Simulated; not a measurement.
## Single-point calculation, with input and output: Al2H2Cl4

- system: Al2H2Cl4
- method: RKS B3LYP5/6-31++G**

Some settings of this run were made unusual or wrong on purpose. The geometry comes from this level: PBE0-D4/def2-TZVP.

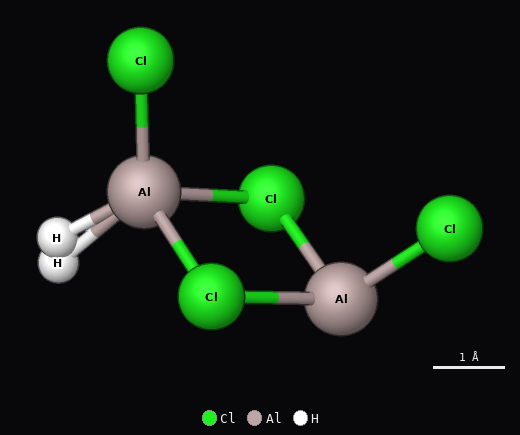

Figure 1. The structure as given in the input (ball-and-stick view, seen at a tilt). Sticks mark near contacts.

## Input
```yaml
crystal:
  periodic: [false, false, false]
  atoms:
    - {symbol: Cl, position_ang: [1.733726, 0.448329, -2.486273]}
    - {symbol: Al, position_ang: [1.520538, 0.308851, -0.413579]}
    - {symbol: Cl, position_ang: [0.358046, -1.593696, 0.077480]}
    - {symbol: Al, position_ang: [-1.437907, -0.304290, 0.646764]}
    - {symbol: Cl, position_ang: [-2.906434, -0.513249, -0.823180]}
    - {symbol: Cl, position_ang: [-0.249099, 1.599758, 0.229991]}
    - {symbol: H, position_ang: [-1.422383, -0.431434, 2.477542]}
    - {symbol: H, position_ang: [-1.722383, -0.431434, 2.177542]}
basis:
  gaussian: {orbitals: "6-31++G**"}
hamiltonian: {xc: {name: B3LYP5}}
scf: {lower_state_search: full}
output: {forces: true}
```

Run on 4 threads of Arm Neoverse V2, 23 GiB of memory available, shared host.

Launch command:
```bash
dft run in.yaml --threads 4 --pin off --events-out ev --progress --plain --max-ram 10444MiB
```

## The program's output
```
Functional definition: B3LYP5
  name "B3LYP5"
  cite "Stephens, Devlin, Chabalowski & Frisch, J. Phys. Chem. 98, 11623 (1994) doi:10.1021/j100096a001"
  cite "Becke, Phys. Rev. A 38, 3098 (1988) doi:10.1103/PhysRevA.38.3098"
  cite "Lee, Yang & Parr, Phys. Rev. B 37, 785 (1988) doi:10.1103/PhysRevB.37.785"
  cite "Vosko, Wilk & Nusair, Can. J. Phys. 58, 1200 (1980) doi:10.1139/p80-159"
  parameter a0 = 0.2
  parameter ax = 0.72
  parameter ac = 0.81
  exchange = (1 - a0 - ax)*slater_x + ax*b88_x + a0*exact_x
  correlation = (1 - ac)*vwn5_c + ac*lyp_c
1244 factors; integrals over basis functions are off by at most 1.1e-3 eV
mean field evaluation 1: about -63302.7359 eV, gradient 2.9e1 eV
mean field evaluation 2: about -63302.8457 eV, gradient 2.9e1 eV
mean field evaluation 4: about -63303.4502 eV, gradient 2.1e1 eV
mean field evaluation 8: about -63305.7163 eV, gradient 1.5e-1 eV
mean field evaluation 16: about -63305.7203 eV, gradient 1.2e-4 eV
mean field -63305.72027710 eV, -2326.4423100250 hartree, gradient 3.0e-5 eV, S^2 0.000000; 1 other end points of the search recorded, 0 dependent functions left out
the calculation of the forces begins
reference -63305.72059169 eV, -2326.4423215861 hartree; 48, 48 occupied and 102, 102 virtual orbitals, 1244 factors
Total energy: -63305.72059169 eV, -2326.4423215861 hartree
Atom 0 at     1.733726     0.448329    -2.486273 Å, force    -0.197702     0.022944    -1.386481 eV/Å
Atom 1 at     1.520538     0.308851    -0.413579 Å, force     2.762013     0.510469     0.695454 eV/Å
Atom 2 at     0.358046    -1.593696     0.077480 Å, force    -1.187545    -0.755986     0.728047 eV/Å
Atom 3 at    -1.437907    -0.304290     0.646764 Å, force     0.931767     0.447543    -4.347440 eV/Å
Atom 4 at    -2.906434    -0.513249    -0.823180 Å, force    -0.712781    -0.134053    -0.362711 eV/Å
Atom 5 at    -0.249099     1.599758     0.229991 Å, force    -1.336742     0.190333     0.769401 eV/Å
Atom 6 at    -1.422383    -0.431434     2.477542 Å, force    29.297087    -0.052668    30.199595 eV/Å
Atom 7 at    -1.722383    -0.431434     2.177542 Å, force   -29.556097    -0.228583   -26.295866 eV/Å
Dipole moment:    -0.809629    -0.234897     1.362200 e Å
```

## Outcome

| quantity | value |
| --- | --- |
| outcome | converged |
| total energy | −63305.7206 eV |
| SCF solution under orbital rotations | stable |
| largest force (length of the vector) | 42.075 eV/Å |
| dipole moment | 7.69 D |
| wall time | 6.5 s (CPU time 24 s) |
| peak memory | 0.47 GiB |

## What went wrong

A setting was made wrong on purpose: two atoms are placed far too close. The program still converged, but the numbers can't be taken as results for the intended system.
